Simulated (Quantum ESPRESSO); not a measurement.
# ZnSnSb₂ seen along its three axes

ZnSnSb₂ (space group I4̄2d, No. 122), with a = 6.359 Å and c = 12.785 Å. This is the relaxed structure, by PBE in Quantum ESPRESSO.

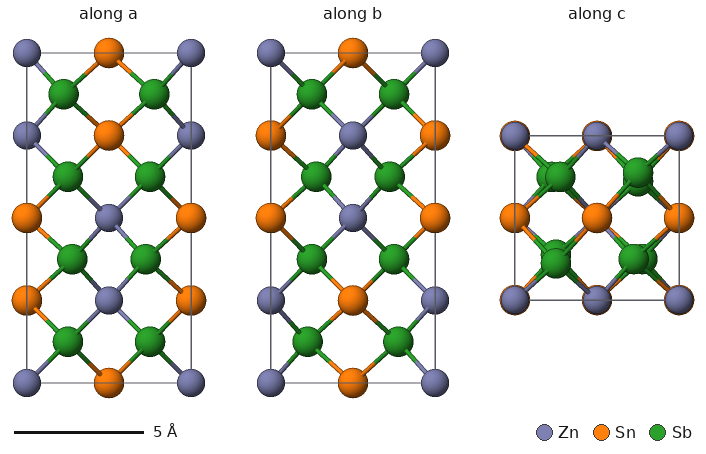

Down c the outline of the cell is a square, 6.36 Å on a side. The other two views show the cell's height c = 12.78 Å.

Atoms that lie behind one another merge in such a view: the 31 balls drawn show at 23 places down a, 23 places down b and 17 places down c.

The run says nothing on whether this crystal structure is the stable one.

Run time: 27 min on 4 MPI ranks of Arm Neoverse V1, shared host (Quantum ESPRESSO's pw.x, cell relaxation, PBE, ZnSnSb2, 8 atoms, k-mesh 6×6×6, cutoff 612.3 eV).

[This study's Quantum ESPRESSO runs used version 7.5.]
